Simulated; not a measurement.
# Angle-resolved view of bilayer PtTeSe, part 2 of 3

Aim: the bands that angle-resolved photoemission would see on bilayer PtTeSe, and the vacuum level.

DFT, PBEsol, plane-wave PAW, default files, scalar-relativistic (the session's first sound run).

So far, work function, upper face (eV): step 2 (relaxing the atoms) 4.15.

## 3. Bands by layer

This is the main run. States are solved along the surface zone's path and weighed by where they lie along the normal, since photoemission sees the top layers.

Input file input.yaml:

```yaml
crystal:
  lattice:
    - [3.8332115404, 3.0e-10, 0.0]
    - [-1.9166057704, 3.3196585719, 0.0]
    - [0.0, 0.0, 23.0014196453]
  atoms:
    - { symbol: Te, position: [0.0, 0.0, 0.6647695567] }
    - { symbol: Pt, position: [0.3333333333, 0.6666666667, 0.6022011741] }
    - { symbol: Se, position: [0.6666666667, 0.3333333333, 0.5483229638] }
    - { symbol: Te, position: [0.0, 0.0, 0.4514431798] }
    - { symbol: Pt, position: [0.3333333333, 0.6666666667, 0.3918088422] }
    - { symbol: Se, position: [0.6666666667, 0.3333333333, 0.3362185714] }
kpoints:
  mp_grid: { grid: [12, 12, 1] }
scf:
  occupations: { method: fermi_dirac, width: 0.05 }
  n_extra_bands: 9
hamiltonian:
  xc: pbesol
  pseudopotentials: { kind: paw }
output:
  forces: true
  write_potential: true
  volumetric_format: []
  efg: { contact_densities: true }
  dos:
    projected: true
    de: 0.05
    e_range: [-30, 12]
    method: { smearing: { sigma: 0.15, scheme: gaussian } }
  eigenstates:
    kpoints:
      - [0.33333333, 0.33333333, 0.0]
      - [0.31666667, 0.31666667, 0.0]
      - [0.3, 0.3, 0.0]
      - [0.28333333, 0.28333333, 0.0]
      - [0.26666667, 0.26666667, 0.0]
      - [0.25, 0.25, 0.0]
      # [... 40 more points ...]
      - [0.36666667, 0.26666667, 0.0]
      - [0.35, 0.3, 0.0]
    e_range: [-8.0, 4.0]
    unfold:
      supercell_matrix: [[1, 0, 0], [0, 1, 0], [0, 0, 1]]
      layers:
        axis: 3
        edges: [0.162317, 0.42421, 0.42431, 0.575162, 0.575262, 0.838671]
efield:
  axis: 3
  dipole_correction: true
```

On the command line:

```
> dft run input.yaml --threads 4 --pin off --max-ram 8192MiB --backend cpu --events-out ev --progress --plain --runs-dir out
```

Numbers of over 12 decimals in the logs are rounded to 6 here.

Log:

```text
[...]
Te, Pt: output.efg is read without spin–orbit coupling, which moves field gradients at and beside such atoms by some per cent and up to a factor of two; PAW files take it under magnetization.noncollinear and magnetization.spin_orbit
[...]
Crystal: 6 atoms, lattice volume = 292.692 Å³
Basis set: ecut = 420 eV, 5693 PW (Γ), exchange–correlation on 54×54×320 points (8 copies of the dense FFT grid, shifted against one another)
Bands: 59, of which v1, the nominal top of the filled ones, is band 50 counted from 1 (49 counted from 0)
Symmetry: 6 space group operations
[...]
k-points: 19 of 144 (time reversal used)
[...]
SCF iter   1: F=—  HF=-49421.166893 eV  |F-HF|=—  |Δ(HF+E_count)|=         —  Δρ=3.48e-3  dr2=9.55e-2  ethr=1.77e-3  p=0.066 e·Å  D=4.10e-2 V/Å  ΔV_dip=-0.94 eV  dr2_dipole=1.89e-2  V_vac-E_F(+/−)=4.21/5.16 eV  ⟨swp⟩=9.9  Hψ=4891  notcnv=0  defer=8
[...]
SCF iter   9: F=-49421.151946 eV  HF=-49421.151946 eV  |F-HF|=1.38e-8  |Δ(HF+E_count)|=   1.92e-9  Δρ=1.37e-6  dr2=1.05e-8  ethr=1.00e-10  p=0.065 e·Å  D=4.03e-2 V/Å  ΔV_dip=-0.93 eV  dr2_dipole=9.84e-10  V_vac-E_F(+/−)=4.15/5.07 eV  ⟨swp⟩=20.0  Hψ=8650  notcnv=0
SCF 1 converged in 9 iterations: F = -49421.151946 eV  dr2 = 1.05e-8
[...]
NSCF: frozen V_eff on 48 k-points
efield: sawtooth ramp at fractional position 0.9505 (kept from the solve that this one continues, or follows in the run), width 0.1000; the density the first Hamiltonian is built on has a dipole p = 0.065 e·Å; the dipole correction subtracts the counter field D = 4.03e-2 V/Å, which shifts the + side's vacuum level by -0.93 eV against the − side's; the planar-averaged density in the ramp window peaks in size at 1.1e-5 e/Å³
[...]
SCF converged after 9 iterations
Free energy (F): -49421.151946 eV
[...]
Internal energy: -49421.141043 eV  (E = F + TS)
E sigma→0 (E₀):  -49421.146494 eV
Entropy (-TS):   -0.010902 eV (-1.817 meV/atom)
Fermi energy:    3.642638 eV
Dipole field:    D = 0.040296 V/Å  (p = 0.065180 e·Å, saw-weighted, corrected)
Work function:   Φ+ = 4.1461 eV   Φ− = 5.0730 eV
[...]
--- Forces (eV/Å), atoms counted from 1 ---
  atom   1  Te     0.00000000    -0.00000000     0.13264436
  atom   2  Pt    -0.00000000     0.00000000     0.08612755
  atom   3  Se    -0.00000000     0.00000000     0.04525615
  atom   4  Te     0.00000000     0.00000000    -0.06060674
  atom   5  Pt    -0.00000000     0.00000000    -0.11074151
  atom   6  Se    -0.00000000     0.00000000    -0.09271118
  max |Σ_I F_I| component: 3.14e-5 eV/Å
--- PAW observables at the nuclei: V_zz in 10²¹ V/m², potentials from the cell's mean, atoms counted from 1 ---
  atom   1  Te V_zz =   -14.812110   η = 0.0000   by run symmetry: allowed
            electrostatic potential = -8640.780106 V   contact ρ = 1466664.524757 e/Å³
  atom   2  Pt V_zz =    +8.711944   η = 0.0000   by run symmetry: allowed
            electrostatic potential = -16104.321249 V   contact ρ = 12069385.131114 e/Å³
  atom   3  Se V_zz =    -0.607732   η = 0.0000   by run symmetry: allowed
            electrostatic potential = -4704.329785 V   contact ρ = 262410.459911 e/Å³
  atom   4  Te V_zz =    -1.014353   η = 0.0000   by run symmetry: allowed
            electrostatic potential = -8640.755184 V   contact ρ = 1466672.127101 e/Å³
  atom   5  Pt V_zz =    +9.317004   η = 0.0000   by run symmetry: allowed
            electrostatic potential = -16104.490369 V   contact ρ = 12069400.921345 e/Å³
  atom   6  Se V_zz =    -9.515233   η = 0.0000   by run symmetry: allowed
            electrostatic potential = -4704.953809 V   contact ρ = 262407.137512 e/Å³
--- Band table (eV; the first three rows and the last of 19) ---
  k-point 0: bands = [... 46 lower, 2.3952, 3.0381, 3.0381, 3.7596, 5.2390, 5.2390, 6.0192, 6.0192, ... 5 higher]
  k-point 1: bands = [... 46 lower, 2.3643, 2.8751, 3.0196, 3.9707, 4.8262, 5.0868, 5.4574, 5.9461, ... 5 higher]
  k-point 2: bands = [... 46 lower, 2.2083, 2.8001, 2.8953, 3.2690, 4.4704, 4.8298, 5.0612, 5.7993, ... 5 higher]
  k-point 18: bands = [... 46 lower, 1.1371, 1.2125, 1.7157, 1.9154, 3.4112, 4.3327, 5.1290, 5.7333, ... 5 higher]
```

Wall time 28 s (4 threads of Arm Neoverse V2, shared host); peak memory 1.1 GiB.

Reading the cycles: dr2 is the Hartree energy of the density residual (eV), the measure of convergence; HF is the Harris–Foulkes estimate of the energy, which meets the free energy F at convergence.

Numbers from this step:

* free energy: -49421.1519 eV
* energy at zero smearing: -49421.1465 eV
* Fermi energy: 3.643 eV
* zero of energy: Fermi level
* share of occupied states in no projected shell: 0.0108 of the occupied states in the window
* DOS at the Fermi level: 1.287 states/eV/cell

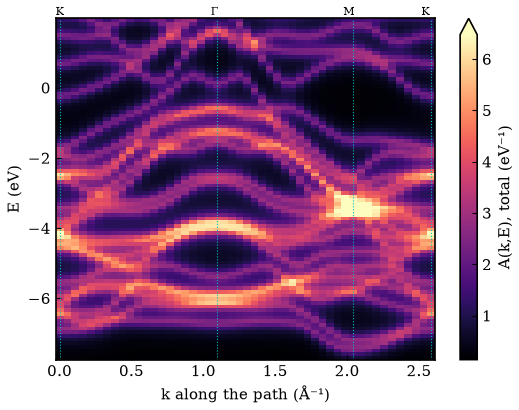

A(k,E), total over k along the path and E. Zero: Fermi level.

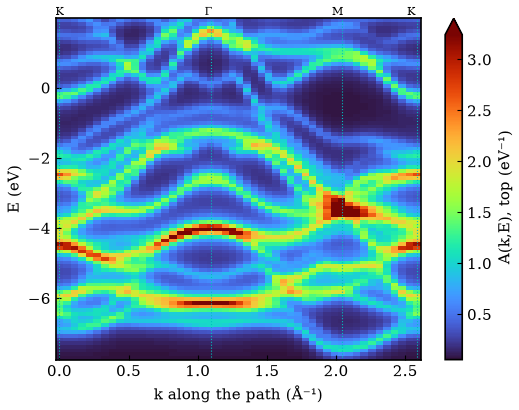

A(k,E), top over k along the path and E. Zero: Fermi level.

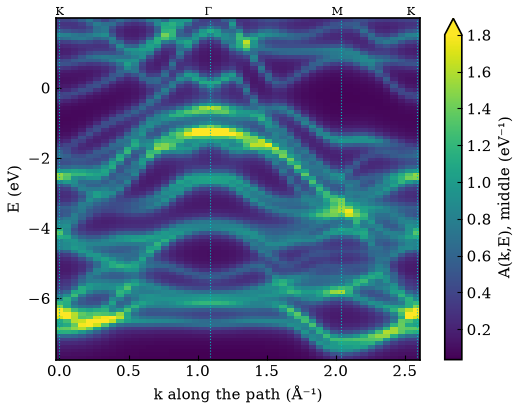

A(k,E), middle over k along the path and E. Zero: Fermi level.

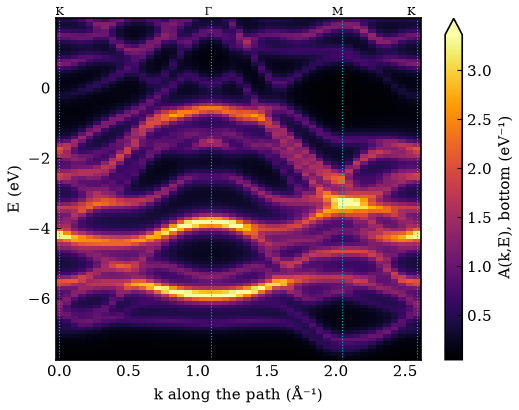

A(k,E), bottom over k along the path and E. Zero: Fermi level.

Peaks of A(k,E) at the labelled points: for each region the eleven nearest the zero at most, each over 6 % of that point's highest, and the highest may be left out; weight and spread sum the levels within three half widths or 0.3 eV, so near peaks share levels. Peaks of the spectral function, the first 40 of 112 rows:

| point | weight on | E (eV) | A (1/eV) | weight near the peak | rms spread of levels (eV) |
| --- | --- | --- | --- | --- | --- |
| K | total | -5.94 | 3.565 | 3 | 0.254 |
| K | total | -5.56 | 2.893 | 2 | 0.188 |
| K | total | -4.48 | 5.478 | 5 | 0.181 |
| K | total | -4.18 | 6.671 | 6 | 0.248 |
| K | total | -3.44 | 3.013 | 2 | 0.189 |
| K | total | -2.5 | 6.162 | 3 | 0.051 |
| K | total | -1.9 | 3.478 | 2 | 0.1 |
| K | total | -0.24 | 2.294 | 1 | 0 |
| K | total | 0.7 | 2.32 | 1 | 0 |
| K | total | 1.48 | 2.372 | 1 | 0 |
| K | top | -6.42 | 1.526 | 0.847 | 0.132 |
| K | top | -5.92 | 1.946 | 1.049 | 0.118 |
| K | top | -4.5 | 3.21 | 2.124 | 0.19 |
| K | top | -4.08 | 2.001 | 2.244 | 0.279 |
| K | top | -3.82 | 1.843 | 1.436 | 0.217 |
| K | top | -2.48 | 2.686 | 1.311 | 0.047 |
| K | top | -1.92 | 1.216 | 0.538 | 0.084 |
| K | top | -0.24 | 1.486 | 0.676 | 0 |
| K | top | 0.68 | 0.633 | 0.262 | 0 |
| K | top | 1.48 | 0.491 | 0.189 | 0 |
| K | middle | -6.9 | 1.381 | 1.005 | 0.217 |
| K | middle | -6.42 | 2.434 | 1.346 | 0.115 |
| K | middle | -4.5 | 0.859 | 0.921 | 0.191 |
| K | middle | -4.14 | 1.318 | 1.119 | 0.247 |
| K | middle | -3.44 | 0.554 | 0.369 | 0.188 |
| K | middle | -2.52 | 1.596 | 0.796 | 0.052 |
| K | middle | -1.92 | 0.637 | 0.302 | 0.094 |
| K | middle | -0.24 | 0.427 | 0.183 | 0 |
| K | middle | 0.7 | 0.49 | 0.205 | 0 |
| K | middle | 1.48 | 0.821 | 0.356 | 0 |
| K | bottom | -6.42 | 1.102 | 0.804 | 0.144 |
| K | bottom | -6.16 | 1.315 | 0.909 | 0.18 |
| K | bottom | -5.54 | 2.177 | 1.045 | 0.113 |
| K | bottom | -4.2 | 3.526 | 2.153 | 0.18 |
| K | bottom | -3.42 | 1.773 | 0.899 | 0.157 |
| K | bottom | -2.52 | 1.943 | 0.891 | 0.046 |
| K | bottom | -1.74 | 2.067 | 1.159 | 0.094 |
| K | bottom | -0.24 | 0.379 | 0.14 | 0 |
| K | bottom | 0.7 | 1.197 | 0.532 | 0 |
| K | bottom | 1.48 | 1.059 | 0.454 | 0 |

The DOS has structure finer than the step of the table below, so its rows give means over 2 eV, whole bins alone (the curve runs from -17.1 to 4.42 eV). Peaks (eV: height): total -12.0: 8.36, -5.7: 9.15, -4.3: 9.87, -3.3: 8.54; Pt 5d -6.7: 1.80, -5.7: 5.09, -4.3: 6.39, -3.4: 6.51; Se 4p -6.7: 1.66, -5.6: 2.03, -4.3: 1.73, -1.8: 2.14; Te 5p -6.7: 1.66, -1.8: 1.88, 0.8: 1.79, 1.8: 1.90; Te 5s -12.0: 6.16.

* holds the states left over by the projection beside any projected weight of its own. Table of DOS by E, zero at the Fermi level; means over each step; 7 of 9 lines; values in states/eV/cell:

| E (eV) | total | Pt 5d | Se 4p | Te 5p | Te 5s | Pt 6s | Se 4s |
| --- | --- | --- | --- | --- | --- | --- | --- |
| -16 | 0.0851 | 5.0e-4 | 5.9e-4 | 0.00273 | 0.0129 | 0.0216 | 0.0466 |
| -14 | 1.88 | 0.0849 | 0.0243 | 0.0555 | 0.110 | 0.181 | 1.41 |
| -12 | 2.04 | 0.171 | 0.0492 | 0.0294 | 1.47 | 0.0719 | 0.234 |
| -10 | 0 | 0 | 0 | 0 | 0 | 0 | 0 |
| -8 | 0.434 | 0.0875 | 0.125 | 0.135 | 0.00712 | 0.0718 | 0.00459 |
| -6 | 5.61 | 2.57 | 1.30 | 1.28 | 0.0905 | 0.238 | 0.0670 |
| -4 | 6.50 | 4.34 | 0.909 | 0.805 | 0.107 | 0.179 | 0.0822 |
| -2 | 4.57 | 1.45 | 1.51 | 1.36 | 0.0572 | 0.0477 | 0.0368 |
| 0 | 2.51 | 0.593 | 0.847 | 0.867 | 0.0475 | 0.0237 | 0.0385 |
| 2 | 2.39 | 0.538 | 0.722 | 0.941 | 0.0238 | 0.0305 | 0.0212 |

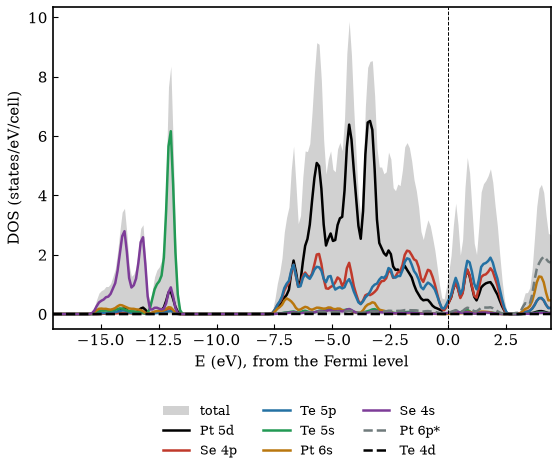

DOS against E.

This run's widths, added to any smearing of the DOS itself: Gaussian 0.2 eV, Lorentzian 0.05 eV plus 0.08 an eV of depth. Table of intensity by binding energy, zero at the Fermi level; values in % of the maximum within 13 eV:

| binding energy (eV) | 21.2 eV | 100 eV | 1486.7 eV | 9251.7 eV |
| --- | --- | --- | --- | --- |
| 0 | 11.9 | 5.64 | 6.98 | 7.11 |
| 2 | 81.5 | 34.8 | 48.8 | 48.5 |
| 4 | 84.9 | 77.5 | 83.8 | 83.8 |
| 6 | 87.7 | 60.4 | 66.2 | 65.8 |
| 8 | 7.56 | 4.59 | 5.61 | 6.70 |
| 10 | 1.55 | 2.65 | 3.12 | 5.90 |
| 12 | - | 21.6 | 24.5 | 58.2 |
| 14 | - | 10.8 | 15.9 | 36.1 |
| 16 | - | 1.93 | 2.65 | 5.87 |

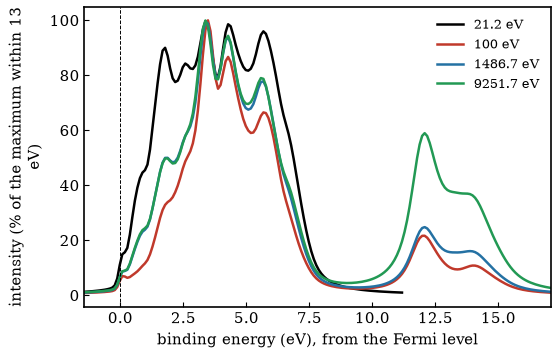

Intensity against binding energy.

Maxima picked by a test of local sharpness, so broad peaks and shoulders can be missing; peaks within 0.45 eV of a curve's cut are left out. Valence peaks, by row:

| photon energy (eV) | binding energy (eV) | height (% of the maximum within 13 eV) | main shell | its share (%) |
| --- | --- | --- | --- | --- |
| 21.2 | 5.7 | 95.99 | Pt 5d | 47.52 |
| 21.2 | 4.3 | 98.78 | Pt 5d | 61.6 |
| 21.2 | 3.4 | 100 | Pt 5d | 68.52 |
| 21.2 | 2.6 | 84.3 | Pt 5d | 37.86 |
| 21.2 | 1.75 | 90.25 | Te 5p | 41.01 |
| 100 | 14 | 10.79 | Se 4s | 63.18 |
| 100 | 12.05 | 21.71 | Te 5s | 71.17 |
| 100 | 5.7 | 66.61 | Pt 5d | 92.44 |
| 100 | 4.25 | 86.7 | Pt 5d | 95.29 |
| 100 | 3.45 | 100 | Pt 5d | 96.04 |
| 100 | 0.1 | 7.108 | Pt 5d | 84.12 |
| 1487 | 13.9 | 16.03 | Se 4s | 69.98 |
| 1487 | 12.05 | 24.78 | Te 5s | 64.86 |
| 1487 | 5.65 | 77.99 | Pt 5d | 76.24 |
| 1487 | 4.25 | 94.09 | Pt 5d | 84.23 |
| 1487 | 3.4 | 100 | Pt 5d | 87.57 |
| 1487 | 1.8 | 50.14 | Pt 5d | 54.17 |
| 9252 | 12.05 | 58.95 | Te 5s | 74.7 |
| 9252 | 5.6 | 79.17 | Pt 5d | 71.9 |
| 9252 | 4.25 | 94.46 | Pt 5d | 80.04 |
| 9252 | 3.4 | 100 | Pt 5d | 82.85 |
| 9252 | 1.85 | 49.92 | Pt 5d | 53.24 |

The planar mean, electrostatic potential oscillates, so the rows of the table below give means over windows of 1 Å about each position, cut where the curve ends. Its maxima inside the range that stand out by 2 % of the span (Å: eV): 2.3: 5.07, 10.4: -0.303, 11.5: 0.376, 15.4: -0.257. Its minima: 9.1: -12.7, 10.9: -3.03, 13.8: -12.8, 15.8: -2.87.

From the Fermi level. Table of planar mean, electrostatic potential by z; means over each step:

| z (Å) | planar mean, electrostatic potential (eV) |
| --- | --- |
| 0 | 4.71 |
| 1 | 4.98 |
| 2 | 5.07 |
| 3 | 5.07 |
| 4 | 5.07 |
| 5 | 5.05 |
| 6 | 4.71 |
| 7 | 0.532 |
| 8 | -5.10 |
| 9 | -11.7 |
| 10 | -4.58 |
| 11 | -1.70 |
| 12 | -1.64 |
| 13 | -6.86 |
| 14 | -11.6 |
| 15 | -3.29 |
| 16 | -1.15 |
| 17 | 3.44 |
| 18 | 4.10 |
| 19 | 4.14 |
| 20 | 4.15 |
| 21 | 4.15 |
| 22 | 4.23 |

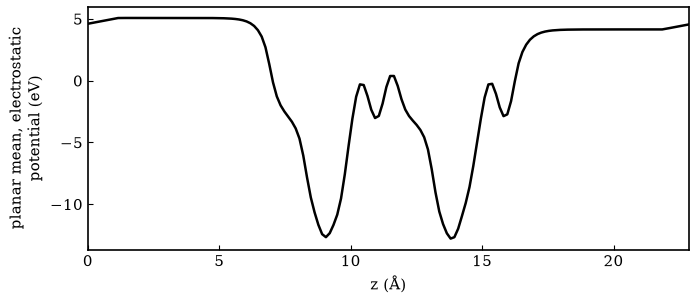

Planar mean, electrostatic potential, plotted against z.

Shapes are the site's partial DOS without matrix elements, which overweights lines from ligand s bands. Intensity against emission energy less the core level's binding energy, zero at the Fermi level; read off at these points; values in % of the unpolarised maximum:

| emission energy less the core level's binding energy (eV) | Pt L-beta5 | Se K-beta valence | Se K-beta valence, E along x | Se K-beta valence, E along y | Se K-beta valence, E along z | Se L3-N1 |
| --- | --- | --- | --- | --- | --- | --- |
| -16.0 | 8.25 | 3.38 | 3.25 | 3.25 | 3.65 | 26.8 |
| -14.0 | 12.2 | 5.72 | 5.25 | 5.25 | 6.67 | 97.5 |
| -12.0 | 17.8 | 8.80 | 8.34 | 8.34 | 9.70 | 47.8 |
| -10.0 | 27.3 | 13.6 | 14.0 | 14.0 | 12.9 | 11.9 |
| -8.0 | 48.4 | 35.4 | 37.3 | 37.3 | 31.5 | 6.14 |
| -6.0 | 82.6 | 82.2 | 87.9 | 87.9 | 70.9 | 8.98 |
| -4.0 | 99.8 | 87.5 | 88.5 | 88.5 | 85.5 | 9.92 |
| -2.3 | 81.8 | 98.8 | 95.1 | 95.1 | 106 | 6.28 |
| -2.0 | 76.5 | 100.0 | 94.6 | 94.6 | 110 | 5.72 |
| 0.0 | 42.9 | 49.9 | 44.0 | 44.0 | 61.0 | 2.40 |

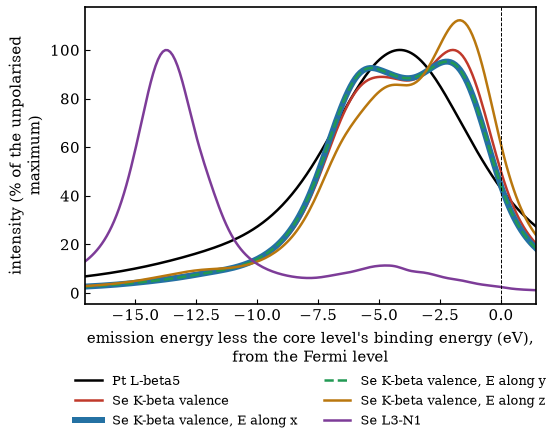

Intensity against emission energy less the core level's binding energy.

Sums over each group's atoms; left-over states aren't shared out by site. Site centres, by row:

| group | element | shell | occupied states | centre of occupied part (eV) | centre up to the window's top (eV) |
| --- | --- | --- | --- | --- | --- |
| layer 1 | Te | 5s | 1.875 | -11.12 | -10.61 |
| layer 1 | Te | 5p | 4.07 | -3.769 | -2.256 |
| layer 1 | Te | 4d | 0.003785 | -5.241 | -3.711 |
| layer 2 | Pt | 6s | 0.8124 | -8.151 | -3.278 |
| layer 2 | Pt | 5d | 8.858 | -4.505 | -3.924 |
| layer 3 | Se | 4s | 1.887 | -12.95 | -12.39 |
| layer 3 | Se | 4p | 4.303 | -4.37 | -2.934 |
| other layers | Te | 5s | 1.852 | -11.1 | -10.51 |
| other layers | Te | 5p | 3.914 | -4.265 | -2.484 |
| other layers | Te | 4d | 0.005052 | -4.896 | -3.772 |
| other layers | Pt | 6s | 0.8174 | -7.91 | -4.224 |
| other layers | Pt | 5d | 8.838 | -4.346 | -3.745 |
| other layers | Se | 4s | 1.9 | -12.38 | -11.96 |
| other layers | Se | 4p | 4.315 | -3.336 | -2.145 |

Window up to 4.4 eV. Shell moments, by row:

| element | shell | occupied states an atom | centre of occupied part (eV) | rms width of occupied part (eV) | centre up to the window's top (eV) | rms width up to the window's top (eV) |
| --- | --- | --- | --- | --- | --- | --- |
| Te | 5s | 1.864 | -11.11 | 2.943 | -10.56 | 3.889 |
| Te | 5p | 3.992 | -4.012 | 2.479 | -2.368 | 3.333 |
| Pt | 6s | 0.8149 | -8.03 | 4.29 | -3.715 | 6.617 |
| Pt | 6p* | 0.2731 | -3.47 | 2.47 | 2.044 | 3.268 |
| Pt | 5d | 8.848 | -4.426 | 2.002 | -3.835 | 2.581 |
| Se | 4s | 1.894 | -12.66 | 3.02 | -12.18 | 3.953 |
| Se | 4p | 4.309 | -3.852 | 2.36 | -2.538 | 3.161 |

Shapes are the site's partial DOS without matrix elements, which overweights lines from ligand s bands. Emission peaks, by row:

| line | energy (eV) | height (%) |
| --- | --- | --- |
| Pt L-beta5 | -4.15 | 100 |
| Se K-beta valence | -4.9 | 88.92 |
| Se K-beta valence | -2 | 100 |
| Se K-beta valence, E along x | -5.35 | 92.56 |
| Se K-beta valence, E along x | -2.25 | 95.2 |
| Se K-beta valence, E along y | -5.35 | 92.56 |
| Se K-beta valence, E along y | -2.25 | 95.2 |
| Se K-beta valence, E along z | -1.7 | 112.2 |
| Se L3-N1 | -13.75 | 100 |

Recipe: projected DOS times atomic cross section and asymmetry factor (linear light, 0° from the polarisation), occupied states only, Fermi edge at 300 K, a Lorentzian width of 0.05 eV growing by 0.08 eV per eV of binding energy, and a resolution of 0.2 eV. Each atom is damped by exp[−depth/(λ cos θ)], θ = 60° from the normal, λ from the universal curve. Curves are cut 10 eV under the photon energy, above any shell that the free atom's threshold puts out of reach, or at the lower edge of the window: 11.2 eV at 21.2 eV, 17.1 eV at 100 eV, 17.1 eV at 1486.7 eV and 17.1 eV at 9251.7 eV. A star in tables and legends marks shells that hold the states left over by the projection (1.1 % of the filled ones), a stand-in for orbitals that the files don't project on. Matrix elements of the solid and inelastic losses aren't modelled, nor non-dipole terms, which matter above 3 keV.

How the area divides among the shells (%):

| shell | 21.2 eV | 100 eV | 1486.7 eV | 9251.7 eV |
| --- | --- | --- | --- | --- |
| Te 5s | 0.0 | 8.5 | 7.5 | 16.8 |
| Te 5p | 29.6 | 2.9 | 10.9 | 11.4 |
| Pt 6s | 0.1 | 0.4 | 0.9 | 2.9 |
| Pt 5d | 43.3 | 81.0 | 63.5 | 49.2 |
| Se 4s | 0.0 | 5.0 | 7.5 | 14.9 |
| Se 4p | 26.9 | 2.1 | 9.6 | 4.6 |

(Continued in part 3 of 3.)

[Logs are printed without paths, hosts, clocks, repeated set-up lines and the standing remarks that a program may print on its own settings, such as how far it seeks lower states.]

[Hosts, paths, dates, database ids (printed as entryN), source tags and the programs' standing remarks are cut or masked in the printed files.]

[Maps of the electrostatic potential energy from the program leave out the sawtooth potential of an applied field or a dipole correction, so their vacuum need not be flat; work functions include it.]
